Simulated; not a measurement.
# Travelling and decaying states in LiCNO

LiCNO, trigonal, space group R3m (No. 160), with a = 3.288 Å and c = 14.286 Å. The states were computed for this cell by PBE. Shown are waves along the normal of the (110) plane, without any component across it: on the right those that travel, on the left how fast the others decay. Energies count from the highest filled level.

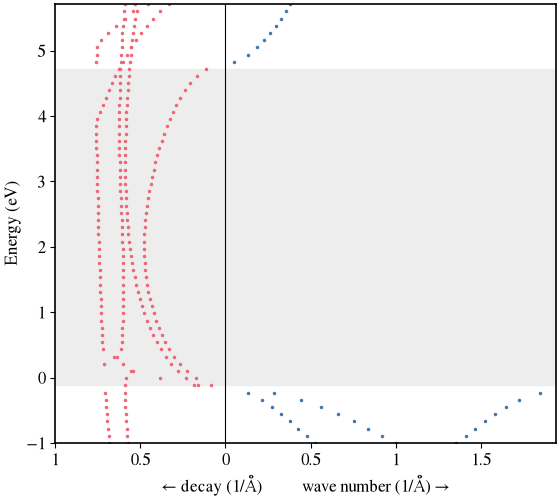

In the shaded range no wave travels along this direction; there every state dies off. The slowest one falls off by a factor e over 2.1 Å where it decays the fastest, 2.1 eV above the lower edge of that range. The chance to tunnel goes with the square of the amplitude: a layer 2.0 nm thick passes of the order of exp(−2 × 0.48 × 20) = 5 × 10⁻⁹ of the waves at that energy. PBE makes the gap too small as a rule, and with it the decay. The structure is taken as given: this run doesn't tell whether it is the form that the compound takes at room conditions.

The run (SCF and transmission, PBE, LiCNO, 4 atoms, k-mesh 13×13×13, cutoff 420 eV) took 1.9 min on 2 threads of Arm Neoverse N1, shared host.
